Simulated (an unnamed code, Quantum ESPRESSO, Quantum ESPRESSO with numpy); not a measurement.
# GaN: band edges in two programs, part 2 of 4

Wanted: the same band-edge quantities of GaN from two programs at one cell.

Quantum ESPRESSO 7.5 and the unnamed code; DFT LDA, scalar-relativistic, plane waves, PseudoDojo norm-conserving pseudopotentials.

So far, gap on the ground-state mesh (eV): step 2 (ground state, Quantum ESPRESSO) 2.01.

### 3. Bands over the whole zone, Quantum ESPRESSO

A mesh of 22×22×22 points at fixed density shows where the extrema lie and feeds the interpolation.

The input, nscf.in:

```
&CONTROL
  verbosity = 'high'
  calculation = 'nscf'
  prefix      = 'x'
  outdir      = './tmp'
  pseudo_dir  = './pseudo'
/
&SYSTEM
  nbnd = 17
  ibrav       = 0
  nat         = 2
  ntyp        = 2
  ecutwfc     = 84.0
  occupations = 'fixed'
/
&ELECTRONS
  diago_full_acc = .true.
  diago_thr_init = 1.0d-9
  conv_thr         = 1.0d-12
  mixing_beta      = 0.7
  electron_maxstep = 100
/
ATOMIC_SPECIES
 Ga     69.7230  Ga.upf
 N      14.0070  N.upf
CELL_PARAMETERS angstrom
     0.000000000    2.226519994    2.226519994
     2.226519994    0.000000000    2.226519994
     2.226519994    2.226519994    0.000000000
ATOMIC_POSITIONS crystal
 Ga     0.000000000   0.000000000   0.000000000
 N      0.750000000   0.750000000   0.750000000
K_POINTS automatic
 22 22 22 0 0 0
```

On the command line:

```sh
OMP_NUM_THREADS=1 mpirun -n 4 pw.x -nk 4 -in nscf.in > nscf.out
```

The program printed:

```text
[banner, memory and clock lines left out]
Program PWSCF v.7.5

     Atomic positions and unit cell read from directory:
     ./tmp/x.save/

     Message from routine setup:
     using ibrav=0 with symmetry is DISCOURAGED, use correct ibrav instead

     G-vector sticks info

     bravais-lattice index     =            0
     lattice parameter (alat)  =       5.9503  a.u.
     unit-cell volume          =     148.9726 (a.u.)^3
     number of atoms/cell      =            2
     number of atomic types    =            2
     number of electrons       =        18.00
     number of Kohn-Sham states=           17
     kinetic-energy cutoff     =      84.0000  Ry
     charge density cutoff     =     336.0000  Ry
     Exchange-correlation= SLA  PW   NOGX NOGC
                           (   1   4   0   0   0   0   0)

     celldm(1)=   5.950322  celldm(2)=   0.000000  celldm(3)=   0.000000
     celldm(4)=   0.000000  celldm(5)=   0.000000  celldm(6)=   0.000000

     crystal axes: (cart. coord. in units of alat)
               a(1) = (   0.000000   0.707107   0.707107 )
               a(2) = (   0.707107   0.000000   0.707107 )
               a(3) = (   0.707107   0.707107   0.000000 )

     reciprocal axes: (cart. coord. in units 2 pi/alat)
               b(1) = ( -0.707107  0.707107  0.707107 )
               b(2) = (  0.707107 -0.707107  0.707107 )
               b(3) = (  0.707107  0.707107 -0.707107 )

     PseudoPot. # 1 for Ga read from file:
     ./pseudo/Ga.upf
     Pseudo is Norm-conserving + core correction, Zval = 13.0
     Using radial grid of 1858 points,  6 beta functions with:
                l(1) =   0
                l(2) =   0
                l(3) =   1
                l(4) =   1
                l(5) =   2
                l(6) =   2

     PseudoPot. # 2 for N  read from file:
     ./pseudo/N.upf
     Pseudo is Norm-conserving + core correction, Zval =  5.0
     Using radial grid of 1058 points,  4 beta functions with:
                l(1) =   0
                l(2) =   0
                l(3) =   1
                l(4) =   1

     atomic species   valence    mass     pseudopotential
     Ga               13.00    69.72300     Ga( 1.00)
     N                 5.00    14.00700     N ( 1.00)

     24 Sym. Ops. (no inversion) found

   Cartesian axes

     site n.     atom                  positions (alat units)
         1        Ga     tau(   1) = (   0.0000000   0.0000000   0.0000000  )
         2        N      tau(   2) = (   1.0606602   1.0606602   1.0606602  )

   Crystallographic axes

     site n.     atom                  positions (cryst. coord.)
         1        Ga     tau(   1) = (  0.0000000  0.0000000  0.0000000  )
         2        N      tau(   2) = (  0.7500000  0.7500000  0.7500000  )

     number of k points=   328
                       cart. coord. in units 2pi/alat
        k(    1) = (   0.0000000   0.0000000   0.0000000), wk =   0.0001878
        k(    2) = (   0.0321412   0.0321412  -0.0321412), wk =   0.0015026
        k(    3) = (   0.0642824   0.0642824  -0.0642824), wk =   0.0015026
        k(    4) = (   0.0964237   0.0964237  -0.0964237), wk =   0.0015026
        k(    5) = (   0.1285649   0.1285649  -0.1285649), wk =   0.0015026
        k(    6) = (   0.1607061   0.1607061  -0.1607061), wk =   0.0015026
        [...]

                       cryst. coord.
        k(    1) = (   0.0000000   0.0000000   0.0000000), wk =   0.0001878
        k(    2) = (   0.0000000   0.0000000   0.0454545), wk =   0.0015026
        k(    3) = (   0.0000000   0.0000000   0.0909091), wk =   0.0015026
        k(    4) = (   0.0000000   0.0000000   0.1363636), wk =   0.0015026
        k(    5) = (   0.0000000   0.0000000   0.1818182), wk =   0.0015026
        k(    6) = (  -0.0000000  -0.0000000   0.2272727), wk =   0.0015026
        [...]

     Dense  grid:    15473 G-vectors     FFT dimensions: (  36,  36,  36)

     The potential is recalculated from file :
     ./tmp/x.save/charge-density

     Starting wfcs are   13 randomized atomic wfcs +    4 random wfcs

     Band Structure Calculation
     Davidson diagonalization with overlap

     Computing kpt #:     1  of    82 on this pool

     Computing kpt #:     2  of    82 on this pool

     Computing kpt #:     3  of    82 on this pool

     Computing kpt #:     4  of    82 on this pool

     Computing kpt #:     5  of    82 on this pool

     Computing kpt #:     6  of    82 on this pool

     Computing kpt #:     7  of    82 on this pool

     Computing kpt #:     8  of    82 on this pool

     Computing kpt #:     9  of    82 on this pool

     Computing kpt #:    10  of    82 on this pool

     Computing kpt #:    11  of    82 on this pool

     Computing kpt #:    12  of    82 on this pool

     Computing kpt #:    13  of    82 on this pool

     Computing kpt #:    14  of    82 on this pool

     Computing kpt #:    15  of    82 on this pool

     Computing kpt #:    16  of    82 on this pool

[...]
Computing kpt #:    75  of    82 on this pool

     Computing kpt #:    76  of    82 on this pool

     Computing kpt #:    77  of    82 on this pool

     Computing kpt #:    78  of    82 on this pool

     Computing kpt #:    79  of    82 on this pool

     Computing kpt #:    80  of    82 on this pool

     Computing kpt #:    81  of    82 on this pool

     Computing kpt #:    82  of    82 on this pool

     ethr =  1.00E-09,  avg # of iterations = 27.6

     End of band structure calculation

          k = 0.0000 0.0000 0.0000 (  1917 PWs)   bands (ev):

    -5.2860  -2.8733  -2.8733  -2.8733  -2.5254  -2.5254  10.8148  10.8148
    10.8148  12.8241  21.2004  21.2004  21.2004  28.6012  29.7744  29.7744
    29.7744

          k = 0.0321 0.0321-0.0321 (  1926 PWs)   bands (ev):

    -5.2608  -2.8701  -2.8701  -2.8658  -2.5258  -2.5258  10.5321  10.7905
    10.7905  13.0514  21.0787  21.2392  21.2392  28.6981  29.2755  29.2755
    29.6979

          k = 0.0643 0.0643-0.0643 (  1946 PWs)   bands (ev):

    -5.1878  -2.8609  -2.8609  -2.8411  -2.5267  -2.5267   9.8908  10.7206
    10.7206  13.5265  20.7699  21.3441  21.3441  28.5446  28.5938  28.5938
    30.0174

          k = 0.0964 0.0964-0.0964 (  1934 PWs)   bands (ev):

    -5.0743  -2.8471  -2.8471  -2.7921  -2.5274  -2.5274   9.0989  10.6137
    10.6137  14.0412  20.3884  21.4826  21.4826  28.0475  28.0613  28.0613
    30.9190

     [... levels at further points cut ...]
          k =-0.7071 0.3214-0.0000 (  1924 PWs)   bands (ev):

    -4.1855  -2.7204  -2.6805  -2.5216  -2.5070  -0.2897   4.8899   6.9438
     6.9738  16.9416  19.3685  21.3864  21.9297  26.2312  30.4081  34.7654
    35.4941

     highest occupied, lowest unoccupied level (ev):    10.8148   12.8241

     XML data file, pseudopotentials, collected wavefunctions
```

This step gave:

* gap on the band mesh: 2.009 eV

### 4. Effective masses, Quantum ESPRESSO

The curvature is taken from levels at small steps around each extremum, in 13 directions and at two step lengths.

bands.in, as its differences from nscf.in of step 3:

```diff
@@ -2,3 +2,3 @@
   verbosity = 'high'
-  calculation = 'nscf'
+  calculation = 'bands'
   prefix      = 'x'
@@ -32,3 +32,12 @@
  N      0.750000000   0.750000000   0.750000000
-K_POINTS automatic
- 22 22 22 0 0 0
+K_POINTS crystal
+ 106
+   0.000000000  0.000000000  0.000000000 1
+   0.000000000  0.002834893  0.002834893 1
+   0.002834893  0.000000000  0.002834893 1
+   0.002834893  0.002834893  0.000000000 1
+   0.002004572  0.002004572  0.004009145 1
+  -0.002004572  0.002004572  0.000000000 1
+   0.002004572  0.004009145  0.002004572 1
+  -0.002004572  0.000000000  0.002004572 1
+      [... 98 more points cut here ...]
```

On the command line:

```sh
OMP_NUM_THREADS=1 mpirun -n 4 pw.x -nk 4 -in bands.in > bands.out
```

The program printed:

```text
[banner, memory and clock lines left out]
Program PWSCF v.7.5

     Atomic positions and unit cell read from directory:
     ./tmp/x.save/

     Message from routine setup:
     using ibrav=0 with symmetry is DISCOURAGED, use correct ibrav instead

     G-vector sticks info

     bravais-lattice index     =            0
     lattice parameter (alat)  =       5.9503  a.u.
     unit-cell volume          =     148.9726 (a.u.)^3
     number of atoms/cell      =            2
     number of atomic types    =            2
     number of electrons       =        18.00
     number of Kohn-Sham states=           17
     kinetic-energy cutoff     =      84.0000  Ry
     charge density cutoff     =     336.0000  Ry
     Exchange-correlation= SLA  PW   NOGX NOGC
                           (   1   4   0   0   0   0   0)

     celldm(1)=   5.950322  celldm(2)=   0.000000  celldm(3)=   0.000000
     celldm(4)=   0.000000  celldm(5)=   0.000000  celldm(6)=   0.000000

     crystal axes: (cart. coord. in units of alat)
               a(1) = (   0.000000   0.707107   0.707107 )
               a(2) = (   0.707107   0.000000   0.707107 )
               a(3) = (   0.707107   0.707107   0.000000 )

     reciprocal axes: (cart. coord. in units 2 pi/alat)
               b(1) = ( -0.707107  0.707107  0.707107 )
               b(2) = (  0.707107 -0.707107  0.707107 )
               b(3) = (  0.707107  0.707107 -0.707107 )

     PseudoPot. # 1 for Ga read from file:
     ./pseudo/Ga.upf
     Pseudo is Norm-conserving + core correction, Zval = 13.0
     Using radial grid of 1858 points,  6 beta functions with:
                l(1) =   0
                l(2) =   0
                l(3) =   1
                l(4) =   1
                l(5) =   2
                l(6) =   2

     PseudoPot. # 2 for N  read from file:
     ./pseudo/N.upf
     Pseudo is Norm-conserving + core correction, Zval =  5.0
     Using radial grid of 1058 points,  4 beta functions with:
                l(1) =   0
                l(2) =   0
                l(3) =   1
                l(4) =   1

     atomic species   valence    mass     pseudopotential
     Ga               13.00    69.72300     Ga( 1.00)
     N                 5.00    14.00700     N ( 1.00)

     24 Sym. Ops. (no inversion) found

   Cartesian axes

     site n.     atom                  positions (alat units)
         1        Ga     tau(   1) = (   0.0000000   0.0000000   0.0000000  )
         2        N      tau(   2) = (   1.0606602   1.0606602   1.0606602  )

   Crystallographic axes

     site n.     atom                  positions (cryst. coord.)
         1        Ga     tau(   1) = (  0.0000000  0.0000000  0.0000000  )
         2        N      tau(   2) = (  0.7500000  0.7500000  0.7500000  )

     number of k points=   106
                       cart. coord. in units 2pi/alat
        k(    1) = (   0.0000000   0.0000000   0.0000000), wk =   0.0188679
        k(    2) = (   0.0040091  -0.0000000   0.0000000), wk =   0.0188679
        k(    3) = (  -0.0000000   0.0040091   0.0000000), wk =   0.0188679
        k(    4) = (   0.0000000  -0.0000000   0.0040091), wk =   0.0188679
        k(    5) = (   0.0028349   0.0028349  -0.0000000), wk =   0.0188679
        k(    6) = (   0.0028349  -0.0028349  -0.0000000), wk =   0.0188679
        [...]

                       cryst. coord.
        k(    1) = (   0.0000000   0.0000000   0.0000000), wk =   0.0188679
        k(    2) = (  -0.0000000   0.0028349   0.0028349), wk =   0.0188679
        k(    3) = (   0.0028349  -0.0000000   0.0028349), wk =   0.0188679
        k(    4) = (   0.0028349   0.0028349  -0.0000000), wk =   0.0188679
        k(    5) = (   0.0020046   0.0020046   0.0040091), wk =   0.0188679
        k(    6) = (  -0.0020046   0.0020046  -0.0000000), wk =   0.0188679
        [...]

     Dense  grid:    15473 G-vectors     FFT dimensions: (  36,  36,  36)

     The potential is recalculated from file :
     ./tmp/x.save/charge-density

     Starting wfcs are   13 randomized atomic wfcs +    4 random wfcs

     Band Structure Calculation
     Davidson diagonalization with overlap

     Computing kpt #:     1  of    27 on this pool

     Computing kpt #:     2  of    27 on this pool

     Computing kpt #:     3  of    27 on this pool

     Computing kpt #:     4  of    27 on this pool

     Computing kpt #:     5  of    27 on this pool

     Computing kpt #:     6  of    27 on this pool

     Computing kpt #:     7  of    27 on this pool

     Computing kpt #:     8  of    27 on this pool

     Computing kpt #:     9  of    27 on this pool

     Computing kpt #:    10  of    27 on this pool

     Computing kpt #:    11  of    27 on this pool

     Computing kpt #:    12  of    27 on this pool

     Computing kpt #:    13  of    27 on this pool

     Computing kpt #:    14  of    27 on this pool

     Computing kpt #:    15  of    27 on this pool

     Computing kpt #:    16  of    27 on this pool

[...]
Computing kpt #:    20  of    27 on this pool

     Computing kpt #:    21  of    27 on this pool

     Computing kpt #:    22  of    27 on this pool

     Computing kpt #:    23  of    27 on this pool

     Computing kpt #:    24  of    27 on this pool

     Computing kpt #:    25  of    27 on this pool

     Computing kpt #:    26  of    27 on this pool

     Computing kpt #:    27  of    27 on this pool

     ethr =  1.00E-09,  avg # of iterations = 33.0

     End of band structure calculation

          k = 0.0000 0.0000 0.0000 (  1917 PWs)   bands (ev):

    -5.2860  -2.8733  -2.8733  -2.8733  -2.5254  -2.5254  10.8148  10.8148
    10.8148  12.8241  21.2004  21.2004  21.2004  28.6012  29.7744  29.7744
    29.7744

          k = 0.0040-0.0000 0.0000 (  1917 PWs)   bands (ev):

    -5.2859  -2.8733  -2.8733  -2.8733  -2.5254  -2.5254  10.8135  10.8145
    10.8145  12.8254  21.1996  21.2007  21.2007  28.6020  29.7644  29.7750
    29.7750

          k =-0.0000 0.0040 0.0000 (  1917 PWs)   bands (ev):

    -5.2859  -2.8733  -2.8733  -2.8733  -2.5254  -2.5254  10.8135  10.8145
    10.8145  12.8254  21.1996  21.2007  21.2007  28.6020  29.7644  29.7750
    29.7750

          k = 0.0000-0.0000 0.0040 (  1917 PWs)   bands (ev):

    -5.2859  -2.8733  -2.8733  -2.8733  -2.5254  -2.5254  10.8135  10.8145
    10.8145  12.8254  21.1996  21.2007  21.2007  28.6020  29.7644  29.7750
    29.7750

     [... levels at further points cut ...]
          k = 0.0087-0.0087-0.0087 (  1917 PWs)   bands (ev):

    -5.2841  -2.8731  -2.8731  -2.8728  -2.5254  -2.5254  10.7920  10.8130
    10.8130  12.8429  21.1912  21.2033  21.2033  28.6113  29.7199  29.7199
    29.7648

     XML data file, pseudopotentials, collected wavefunctions
```

Numbers from this step:

| Quantity | Value |
| --- | --- |
| gap | 2.009 eV |
| least direct gap at the extrema | 2.009 eV |

Principal masses from central differences at 0.008 and 0.03 1/Å; none where several bands meet, where no mass tensor could be fitted or where the gap at the point is too small for a parabola; 0.04 and 0.08 1/Å away from Γ, extrapolated to zero step, since the plane-wave count jumps with k. Band extrema:

| band | point | k1 | k2 | k3 | valleys in the zone | degeneracy | E - E_VBM (eV) | direct gap there (eV) | m1 (m_e) | m2 (m_e) | m3 (m_e) | DOS mass of one valley (m_e) | conductivity mass (m_e) | non-parabolicity (1/eV) |
| --- | --- | --- | --- | --- | --- | --- | --- | --- | --- | --- | --- | --- | --- | --- |
| conduction | Γ | 0 | 0 | 0 | 1 | 1 | 2.009 | 2.009 | 0.181 | 0.181 | 0.181 | 0.181 | 0.181 | - |
| valence | Γ | 0 | 0 | 0 | 1 | 3 | 0 | 2.009 | - | - | - | - | - | - |

Cartesian directions of the cell. Directional masses, by row:

| band | point | branch from the edge | offset from the edge (eV) | m along 100 (m_e) | m along 010 (m_e) | m along 001 (m_e) | m along 110 (m_e) | m along 101 (m_e) | m along 011 (m_e) | m along 111 (m_e) |
| --- | --- | --- | --- | --- | --- | --- | --- | --- | --- | --- |
| conduction | Γ | 1 | 0 | 0.181 | 0.181 | 0.181 | 0.181 | 0.181 | 0.181 | 0.181 |
| valence | Γ | 1 | 0 | 0.85 | 0.85 | 0.85 | 5.1 | 5.1 | 5.1 | 1.91 |
| valence | Γ | 2 | 0 | 0.85 | 0.85 | 0.85 | 0.849 | 0.849 | 0.849 | 1.91 |
| valence | Γ | 3 | 0 | 0.185 | 0.185 | 0.185 | 0.157 | 0.157 | 0.157 | 0.149 |

The refined gap is 2.009 eV, within a few meV of the value on the ground-state mesh. The valence top is threefold here, which spin–orbit coupling would split.

### 5. Transport from the interpolated bands, Quantum ESPRESSO

The bands are interpolated by star functions and summed on a fine mesh. With rigid bands and one relaxation time τ, the Seebeck coefficient is free of τ and the conductivities scale with it.

This step: DFT LDA, scalar-relativistic, plane waves, PseudoDojo norm-conserving pseudopotentials (Quantum ESPRESSO with numpy post-processing).

Numbers from this step:

```
hole density-of-states mass at 300 K     : 2.76 m_e, all valleys
electron density-of-states mass at 300 K : 0.188 m_e, all valleys; rough where light
gap used                                 : 2.009 eV
```

Mean of the diagonal. Seebeck coefficient against n-type doping:

| n-type doping (cm^-3) | 300 K (μV/K) | 600 K (μV/K) | 900 K (μV/K) |
| --- | --- | --- | --- |
| 1.0e17 | -476 | -568 | -623 |
| 1.0e18 | -281 | -370 | -426 |
| 3.0e18 | -194 | -278 | -333 |
| 1.0e19 | - | -184 | -234 |
| 3.0e19 | -59.4 | -112 | -154 |
| 1.0e20 | -29.5 | -58.9 | -86.9 |
| 3.0e20 | -15.9 | -33.4 | -50.1 |
| 1.0e21 | -8.9 | - | - |

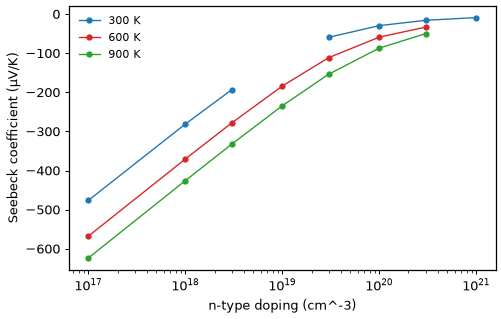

Seebeck coefficient, plotted against n-type doping.

Mean of the diagonal. The Seebeck coefficient by p-type doping:

| p-type doping (cm^-3) | 300 K (μV/K) | 600 K (μV/K) | 900 K (μV/K) |
| --- | --- | --- | --- |
| 1.0e17 | 836 | 918 | 968 |
| 1.0e18 | 637 | 719 | 770 |
| 3.0e18 | 543 | 624 | 675 |
| 1.0e19 | 439 | 521 | 572 |
| 3.0e19 | 345 | 426 | 477 |
| 1.0e20 | 244 | 324 | 374 |
| 3.0e20 | 156 | 233 | 282 |
| 1.0e21 | 80.2 | 142 | 186 |

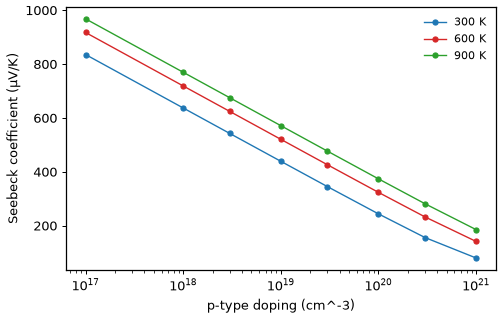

Seebeck coefficient, plotted against p-type doping.

Settings: bands on 22×22×22 points, 2036 star functions (5 a point), sums on 120×120×120; no shift of the gap.

The thermal density-of-states mass of electrons, 0.19 mₑ, agrees with 0.18 mₑ from the curvature and the valley count.

(Part 2 of 4 ends here.)

[Launcher and loader lines and one remark on files are left out of these logs.]

[Logs are printed without paths, hosts, clocks, repeated set-up lines and the standing remarks that a program may print on its own settings, such as how far it seeks lower states.]

[Hosts, paths, dates, database ids (printed as entryN), source tags and the programs' standing remarks are cut or masked in the printed files.]
